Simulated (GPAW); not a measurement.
# Core-hole calculation of the F K edge in BaF2 (Frankdicksonite, Fm-3m), part 3 of 3

Aim: the dependence of the F K near-edge features of BaF2 (Frankdicksonite, Fm-3m) on volume.

GPAW 26.7.0; X-ray absorption from dipole matrix elements to empty bands, plane-wave PAW LDA.

So far. Step 4 (Spectrum with FCH, F atom 2): The hole costs E(hole) − E(ground) = 682.33 eV, and the lowest empty level of the hole cell on the spectrum's mesh lies at 7.72 eV, which puts the zero at 690.04 eV. One term is added: -9.89 eV, since the hole is spin-paired here and a spin-polarised one costs that much less in the free atom (computed apart). The photon energy is then 680.15 eV.

### 8. Spectrum with FCH, F atom 2

Shorter bonds are expected to push antibonding states and scattering resonances up, and longer ones down; the cell is scaled to test that.

Changed against the first core-hole run: volume scale from 1 to 1.03.

Input file xas.py:

```python
import numpy as np
from ase import Atoms
from ase.parallel import parprint, paropen
from gpaw import GPAW, PW, FermiDirac, Mixer, MixerDif, setup_paths
from gpaw.test import gen
setup_paths.insert(0, '.')
gen('F', name='fch1s', xcname='LDA', corehole=(1, 0, 1), write_xml=True)
from gpaw.mpi import world
world.barrier()

atoms = Atoms('Ba4F8',
    cell=[[0, -6.26149112, 0],
     [-6.26149112, 0, 0],
     [0, 0, -6.26149112]],
    scaled_positions=[[0, 0, 0],
     [0.5, 0, 0.5],
     [0, 0.5, 0.5],
     [0.5, 0.5, 0],
     [0.25, 0.25, 0.25],
     [0.75, 0.25, 0.75],
     [0.25, 0.75, 0.75],
     [0.75, 0.75, 0.25],
     [0.75, 0.75, 0.75],
     [0.25, 0.75, 0.25],
     [0.75, 0.25, 0.25],
     [0.25, 0.25, 0.75]],
    pbc=True)
atoms.calc = calc = GPAW(legacy_gpaw=True, mode=PW(500), xc='LDA', setups={4: 'fch1s'},
    kpts={'size': (3, 3, 3), 'gamma': True}, occupations=FermiDirac(0.02),
    charge=0, mixer=Mixer(0.1, 5, 50), maxiter=150,
    convergence={'density': 0.0001}, txt='scf.txt')
energy = atoms.get_potential_energy() + calc.get_reference_energy()
ef = calc.get_fermi_level()
out = dict(energy=energy, fermi=ef, forces=atoms.get_forces().tolist())
parprint(f'all-electron energy {energy:.4f} eV, Fermi level {ef:.4f} eV')
ev = np.array([[calc.get_eigenvalues(k, s) for k in range(len(calc.get_ibz_k_points()))] for s in range(calc.get_number_of_spins())])
out['homo'], out['lumo'], out['counts'] = ev[ev < ef].max(), ev[ev > ef].min(), sorted(set((ev < ef).sum((0, 2)).tolist()))
out['filled'] = (ev[:, 0] < ef).sum(1).tolist()

from ase.units import Ha
from gpaw.xas import dipole_matrix_elements
nb = int(calc.get_number_of_electrons() / 2) + 149
top, nb = nb, nb + 8 + nb // 12
nscf = calc.fixed_density(kpts={'size': (4, 4, 4), 'gamma': True}, nbands=nb,
    convergence={'bands': top, 'eigenstates': 1e-5}, maxiter=60, txt='nscf.txt')
cell = atoms.cell.array
ops = [cell.T @ U.T @ np.linalg.inv(cell.T) for U in nscf.wfs.kd.symmetry.op_scc]
filled = [48]  # bands filled in the ground state, by spin
E = np.arange(-6, 34, 0.1)
fwhm = np.interp(E, [4, 25], [0.9, 3.5])
Y, X, zero, highest = 0, 0, 1e9, 1e9
for spin in range(nscf.get_number_of_spins()):
    wfs = nscf.wfs
    A = dipole_matrix_elements(wfs.setups[4])
    eps = np.zeros((wfs.kd.nibzkpts, nb))
    d = np.zeros((3, A.shape[1], wfs.kd.nibzkpts, nb), complex)
    for kpt in wfs.kpt_u:
        if kpt.s == spin and 4 in kpt.P_ani:
            eps[kpt.k] = kpt.eps_n * Ha
            d[:, :, kpt.k] = (kpt.weight * wfs.nspins / 2) ** 0.5 * np.inner(A, kpt.P_ani[4])
    world.sum(eps)
    world.sum(d)
    T = np.einsum('amkn,bmkn->abkn', d, d.conj()).real
    T = sum(np.einsum('ai,ijkn,bj->abkn', R, T, R) for R in ops) / len(ops)
    empty = np.ones_like(eps, bool) & (np.arange(nb) >= filled[spin])
    zero, highest = min(zero, eps[empty].min()), min(highest, eps[:, top - 1].min())
    lines = [(eps, T, empty)] if spin == 0 else lines + [(eps, T, empty)]
for eps, T, empty in lines:
    f = np.einsum('aakn->akn', T).reshape(3, -1)
    x = eps.ravel() - zero
    w = np.interp(x, E, fwhm) / 2.35482
    g = np.exp(-0.5 * ((E[:, None] - x) / w) ** 2) / (w * (2 * np.pi) ** 0.5)
    Y = Y + (f * empty.ravel()) @ g.T
    X = X + (f * ~empty.ravel()) @ g.T
out.update(E=E.round(2).tolist(), xas=Y.tolist(), xes=X.tolist(), zero=zero, valid=highest - zero, nk=len(eps), nb=nb)
for i in range(0, len(E), 10):
    parprint(f'{E[i]:7.2f}', *(f'{v:10.3e}' for v in Y[:, i]))
import json
with paropen('out.json', 'w') as f:
    json.dump(out, f)
```

The run is started by

```bash
$ OMP_NUM_THREADS=1 mpirun -n 2 gpaw python xas.py
```

Numbers of over 12 decimals in the logs are rounded to 6 here.

The program printed:

```text
Input parameters:
  convergence: {density: 0.0001}
  kpts: {gamma: True,
         size: (3, 3, 3)}
  maxiter: 150
  mixer: {backend: pulay,
          beta: 0.1,
          method: separate,
          nmaxold: 5,
          weight: 50}
  mode: {ecut: 500.0,
         name: pw}
  occupations: {fixmagmom: False,
                name: fermi-dirac,
                width: 0.02}
  setups: {4: fch1s}

Initialize ...

[...]
*p    :    -0.212468
*d    :     0.000000
--------------------------------

Diagonalizing with gridspacing h=0.050

state   all-electron     PAW
-------------------------------
2s:      -1.877741    -1.879888
2p:      -1.212468    -1.215269
*d:                   -0.058611
*f:                   -0.013370
-------------------------------
all-electron energy -905413.2546 eV, Fermi level 3.3291 eV
[...]
32.00  2.721e-05  2.721e-05  2.721e-05
  33.00  2.298e-05  2.298e-05  2.298e-05
[key lines of the parts left out:]
Converged after 18 iterations.
Dipole moment: (0.751124, 0.751124, 0.751124) |e|*Ang
Free energy:    -93.810929
Fermi level: 3.32905
```

The job ended after 5.4 min (2 MPI ranks of Arm Neoverse V1, shared host; peak memory 0.53 GiB).

```
E (eV)  first run  this run
  -2.0       0.00      0.00
  -1.0       0.00      0.00
   0.0       0.05      0.04
   1.0       1.61      1.52
   2.0       0.78      0.88
   3.0       1.24      1.26
   4.0       1.60      1.72
   5.0       2.39      2.06
   6.0       0.37      0.37
   7.0       0.73      0.84
   8.0       0.98      0.89
   9.0       0.55      0.56
  10.0       0.76      0.80
  11.0       0.75      0.73
  12.0       0.64      0.65
  13.0       0.69      0.74
  14.0       0.92      0.98
  15.0       1.05      1.05
  16.0       1.01      1.00
  17.0       1.07      1.13
  18.0       1.24      1.24
  19.0       1.13      1.05
  20.0       0.83      0.75
  21.0       0.61      0.61
  22.0       0.63      0.69
  23.0       0.81      0.92
  24.0       1.04      1.13
  25.0       1.14      1.15
  26.0       1.07      1.04
  27.0       0.98      1.00
  28.0       1.01      1.10
  29.0       1.16      1.21
  30.0       1.22      1.18
  31.0       1.11      1.00
```

Against the first run the r.m.s. difference is 8 %. The highest intensity below 16 eV goes from 4.7 eV (2.77) to 4.6 eV (2.73).

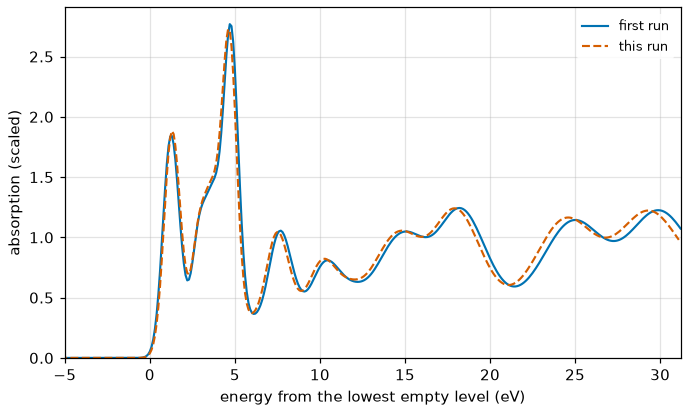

The effect of the change (volume scale from 1 to 1.03).

The photon energy of the zero moves by -0.14 eV.

### 9. Supercell without a hole, the energy reference

The cell changes for the next run, so it gets a reference energy of its own.

The cell differs from the one that the last finished run ended in (a 6.261 → 6.381 Å, b 6.261 → 6.381 Å, c 6.261 → 6.381 Å).

Input file scf.py:

```python
import numpy as np
from ase import Atoms
from ase.parallel import parprint, paropen
from gpaw import GPAW, PW, FermiDirac, Mixer, MixerDif, setup_paths
from gpaw.test import gen
setup_paths.insert(0, '.')
gen('F', name='nch1s', xcname='LDA', corehole=(1, 0, 0), write_xml=True)
from gpaw.mpi import world
world.barrier()

atoms = Atoms('Ba4F8',
    cell=[[0, -6.38078621, 0],
     [-6.38078621, 0, 0],
     [0, 0, -6.38078621]],
    scaled_positions=[[0, 0, 0],
     [0.5, 0, 0.5],
     [0, 0.5, 0.5],
     [0.5, 0.5, 0],
     [0.25, 0.25, 0.25],
     [0.75, 0.25, 0.75],
     [0.25, 0.75, 0.75],
     [0.75, 0.75, 0.25],
     [0.75, 0.75, 0.75],
     [0.25, 0.75, 0.25],
     [0.75, 0.25, 0.25],
     [0.25, 0.25, 0.75]],
    pbc=True)
atoms.calc = calc = GPAW(legacy_gpaw=True, mode=PW(500), xc='LDA', setups={4: 'nch1s'},
    kpts={'size': (3, 3, 3), 'gamma': True}, occupations=FermiDirac(0.02),
    charge=0, mixer=Mixer(0.1, 5, 50), maxiter=150,
    convergence={'density': 0.0001}, txt='scf.txt')
energy = atoms.get_potential_energy() + calc.get_reference_energy()
ef = calc.get_fermi_level()
out = dict(energy=energy, fermi=ef, forces=atoms.get_forces().tolist())
parprint(f'all-electron energy {energy:.4f} eV, Fermi level {ef:.4f} eV')
ev = np.array([[calc.get_eigenvalues(k, s) for k in range(len(calc.get_ibz_k_points()))] for s in range(calc.get_number_of_spins())])
out['homo'], out['lumo'], out['counts'] = ev[ev < ef].max(), ev[ev > ef].min(), sorted(set((ev < ef).sum((0, 2)).tolist()))
out['filled'] = (ev[:, 0] < ef).sum(1).tolist()
import json
with paropen('out.json', 'w') as f:
    json.dump(out, f)
```

The run is started by

```bash
$ OMP_NUM_THREADS=1 mpirun -n 2 gpaw python scf.py
```

The program printed:

```text
Input parameters:
  convergence: {density: 0.0001}
  kpts: {gamma: True,
         size: (3, 3, 3)}
  maxiter: 150
  mixer: {backend: pulay,
          beta: 0.1,
          method: separate,
          nmaxold: 5,
          weight: 50}
  mode: {ecut: 500.0,
         name: pw}
  occupations: {fixmagmom: False,
                name: fermi-dirac,
                width: 0.02}
  setups: {4: nch1s}

Initialize ...

[...]
2s(2) :    -1.089490     1.062936
*s    :    -0.089490
2p(5) :    -0.415007     0.777410
*p    :     0.584993
*d    :     0.000000
--------------------------------

Diagonalizing with gridspacing h=0.050

state   all-electron     PAW
-------------------------------
2s:      -1.089490    -1.091166
2p:      -0.415007    -0.417133
*d:                    0.051257
*f:                    0.077758
-------------------------------
all-electron energy -906095.2438 eV, Fermi level 2.6049 eV
[key lines of the parts left out:]
Converged after 20 iterations.
Dipole moment: (0.000000, 0.000000, 0.000000) |e|*Ang
Free energy:    -72.479296
Fermi level: 2.60494
```

Run time: 39 s. Hardware: 2 MPI ranks; peak memory 0.29 GiB.

Reference energy: -906095.244 eV with the cores included.

### 10. Spectrum with FCH, F atom 2

Shorter bonds are expected to push antibonding states and scattering resonances up, and longer ones down; the cell is scaled to test that.

Changed against the first core-hole run: volume scale from 1 to 1.09.

Edit xas.py of step 8 so:

```diff
@@ -11,5 +11,5 @@
 atoms = Atoms('Ba4F8',
-    cell=[[0, -6.26149112, 0],
-     [-6.26149112, 0, 0],
-     [0, 0, -6.26149112]],
+    cell=[[0, -6.38078621, 0],
+     [-6.38078621, 0, 0],
+     [0, 0, -6.38078621]],
     scaled_positions=[[0, 0, 0],
@@ -41,3 +41,3 @@
 from gpaw.xas import dipole_matrix_elements
-nb = int(calc.get_number_of_electrons() / 2) + 149
+nb = int(calc.get_number_of_electrons() / 2) + 157
 top, nb = nb, nb + 8 + nb // 12
```

The run is started by

```bash
$ OMP_NUM_THREADS=1 mpirun -n 2 gpaw python xas.py
```

The program printed:

```text
Input parameters:
  convergence: {density: 0.0001}
  kpts: {gamma: True,
         size: (3, 3, 3)}
  maxiter: 150
  mixer: {backend: pulay,
          beta: 0.1,
          method: separate,
          nmaxold: 5,
          weight: 50}
  mode: {ecut: 500.0,
         name: pw}
  occupations: {fixmagmom: False,
                name: fermi-dirac,
                width: 0.02}
  setups: {4: fch1s}

Initialize ...

[...]
*p    :    -0.212468
*d    :     0.000000
--------------------------------

Diagonalizing with gridspacing h=0.050

state   all-electron     PAW
-------------------------------
2s:      -1.877741    -1.879888
2p:      -1.212468    -1.215269
*d:                   -0.058611
*f:                   -0.013370
-------------------------------
all-electron energy -905412.3031 eV, Fermi level 2.7657 eV
[...]
32.00  2.259e-05  2.259e-05  2.259e-05
  33.00  1.992e-05  1.992e-05  1.992e-05
[key lines of the parts left out:]
Converged after 23 iterations.
Dipole moment: (0.789155, 0.789155, 0.789155) |e|*Ang
Free energy:    -92.859402
Fermi level: 2.76566
```

Wall time 6.4 min (2 MPI ranks); peak memory 0.56 GiB; 13 min of CPU time.

```
E (eV)  first run  this run
  -2.0       0.00      0.00
  -1.0       0.00      0.00
   0.0       0.05      0.02
   1.0       1.61      1.31
   2.0       0.78      1.08
   3.0       1.24      1.31
   4.0       1.60      2.01
   5.0       2.39      1.39
   6.0       0.37      0.43
   7.0       0.73      0.99
   8.0       0.98      0.71
   9.0       0.55      0.64
  10.0       0.76      0.84
  11.0       0.75      0.72
  12.0       0.64      0.70
  13.0       0.69      0.85
  14.0       0.92      1.05
  15.0       1.05      1.04
  16.0       1.01      1.04
  17.0       1.07      1.22
  18.0       1.24      1.17
  19.0       1.13      0.88
  20.0       0.83      0.66
  21.0       0.61      0.67
  22.0       0.63      0.89
  23.0       0.81      1.13
  24.0       1.04      1.21
  25.0       1.14      1.12
  26.0       1.07      1.05
  27.0       0.98      1.13
  28.0       1.01      1.22
  29.0       1.16      1.17
  30.0       1.22      0.99
```

The scaled spectrum changes by 23 % r.m.s. The highest intensity below 16 eV goes from 4.7 eV (2.77) to 4.5 eV (2.65).

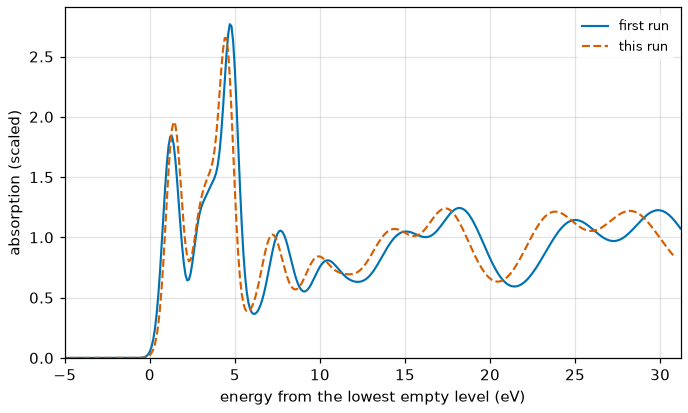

The effect of the change (volume scale from 1 to 1.09).

The photon energy of the zero moves by -0.40 eV.

### 11. The volumes side by side

```
volume  nearest distance (Å)  shift of the zero (eV)  maximum 1 (eV above own zero)  maximum 2 (eV above own zero)  maximum 3 (eV above own zero)  maximum 4 (eV above own zero)
  0.97                 2.658                   +0.15                            1.2                            4.8                            7.8                           18.5
     1                 2.685                   +0.00                            1.3                            4.7                            7.7                           18.2
  1.03                 2.711                   -0.14                            1.3                            4.6                            7.5                           17.9
  1.09                 2.763                   -0.40                            1.4                            4.5                            7.2                           17.4
```

The curves, each shifted by its zero's change so that they share one photon-energy axis, counted from the zero at V × 1:

```
E (eV)  V × 0.97  V × 1  V × 1.03  V × 1.09
  -2.0      0.00   0.00      0.00      0.00
  -1.0      0.00   0.00      0.00      0.00
   0.0      0.03   0.05      0.09      0.18
   1.0      1.43   1.61      1.75      1.96
   2.0      0.88   0.78      0.74      0.82
   3.0      1.13   1.24      1.32      1.50
   4.0      1.46   1.60      1.94      2.65
   5.0      2.81   2.39      1.59      0.53
   6.0      0.51   0.37      0.38      0.62
   7.0      0.53   0.73      0.93      1.00
   8.0      1.06   0.98      0.81      0.58
   9.0      0.63   0.55      0.58      0.76
  10.0      0.66   0.76      0.82      0.80
  11.0      0.79   0.75      0.71      0.70
  12.0      0.64   0.64      0.65      0.73
  13.0      0.63   0.69      0.77      0.95
  14.0      0.83   0.92      1.00      1.07
  15.0      1.02   1.05      1.05      1.01
  16.0      1.02   1.01      1.01      1.11
  17.0      1.02   1.07      1.15      1.24
  18.0      1.19   1.24      1.23      1.07
  19.0      1.23   1.13      1.01      0.77
  20.0      0.98   0.83      0.71      0.63
  21.0      0.68   0.61      0.61      0.74
  22.0      0.58   0.63      0.72      0.99
  23.0      0.69   0.81      0.96      1.19
  24.0      0.91   1.04      1.14      1.18
  25.0      1.09   1.14      1.14      1.08
  26.0      1.11   1.07      1.03      1.07
  27.0      1.00   0.98      1.01      1.17
  28.0      0.94   1.01      1.12      1.22
  29.0      1.04   1.16      1.22      1.11
  30.0      1.19   1.22      1.16      0.92
```

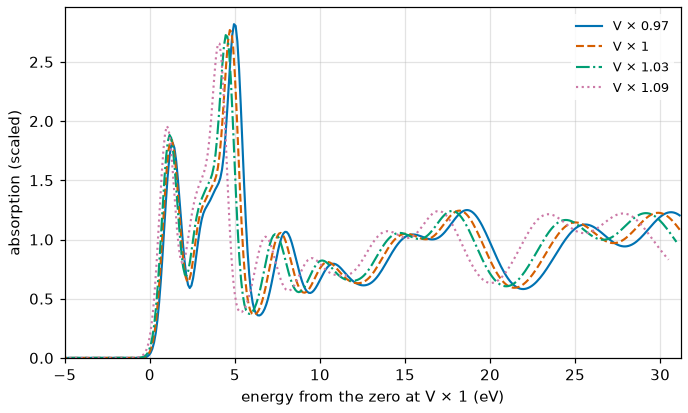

The edge at each volume, on one photon-energy scale.

### 12. What came out

- absorber and edge: F K, atom 2 of the ground-state input (counted from 1)
- surroundings: 4 Ba at 2.68 Å (tetrahedral, site symmetry -43m)
- highest intensity below 16 eV: 4.7 eV above the zero, height 2.77
- photon energy of the zero, with the added terms: 680.2 eV (raw 690.0 eV; LDA puts this hole about 5 eV below PBE, itself good to a few eV)

**Reading.** From V × 0.97 to V × 1.09 the nearest distance grows by 0.105 Å and the zero moves by -0.55 eV. Above their own zero, the maxima move from 1.2 to 1.4 eV, from 4.8 to 4.5 eV, from 7.8 to 7.2 eV and from 18.5 to 17.4 eV. The one highest in energy moves most, in the direction that the rule ΔE·R² ≈ constant for scattering resonances gives. The F K edge of atom 2, with 4 Ba at 2.68 Å (tetrahedral, site symmetry -43m), has its highest intensity of the first 16 eV at 4.7 eV above the zero, near 685 eV in photon energy (LDA puts this hole about 5 eV below PBE, itself good to a few eV), 2.8 times the mean level of the first 20 eV (Gaussian full width 0.9 eV up to 4 eV, rising linearly to 3.5 eV at 25 eV). The holes are only 6.2 Å apart, so the shape is probably not converged with cell size; no larger cell was run here. The mesh is coarse (0.25 Å⁻¹ between points), so small maxima may be mesh ripples. Lifetime broadening is put in by hand, and intensities beyond about 20 eV depend on it and on the partial waves. The structure is a published determination, not relaxed.

[Banner, clock and machine lines of the logs are left out without a mark of their own.]

[Logs are printed without paths, hosts, clocks, repeated set-up lines and the standing remarks that a program may print on its own settings, such as how far it seeks lower states.]

[Hosts, paths, dates, database ids (printed as entryN), source tags and the programs' standing remarks are cut or masked in the printed files.]

[Lists of maxima count a maximum above −3 eV only where it reaches 4 % of the highest in the window and stands out from its surroundings by 2 % of it (1.5 % where it reaches 55 %); shoulders and weaker maxima are passed over, and of the rest the first, up to two pre-edge ones and the few strongest are named.]
